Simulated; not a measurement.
# Which axis? Three views of WF₆

WF₆ (space group Pnma, No. 62), with a = 9.511 Å, b = 8.673 Å and c = 5.035 Å. Cell and atoms were relaxed with r²SCAN.

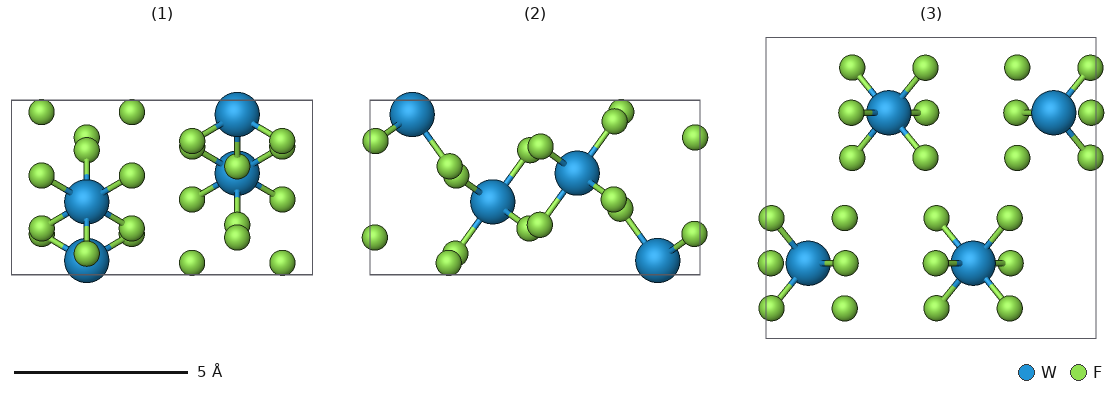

## Read from the plot

1. Panel (1) looks down which axis?
2. Panel (2) looks down which axis?
3. Panel (3) looks down which axis?

## Answers

1. Down a: its outline is spanned by b and c (8.67 by 5.03 Å), which the scale bar confirms.
2. Down b: its outline is spanned by a and c (9.51 by 5.03 Å), which the scale bar confirms.
3. Down c: its outline is spanned by a and b (9.51 by 8.67 Å), which the scale bar confirms.

Atoms that lie behind one another merge in such a view: the 28 balls drawn show at 28 places down a, 20 places down b and 28 places down c.

The run says nothing on whether this crystal structure is the stable one.

The run (cell relaxation, r2SCAN, WF6, 28 atoms, k-mesh 3×3×6, cutoff 500 eV) took 97 s on 4 threads of Arm Neoverse V2, shared host.
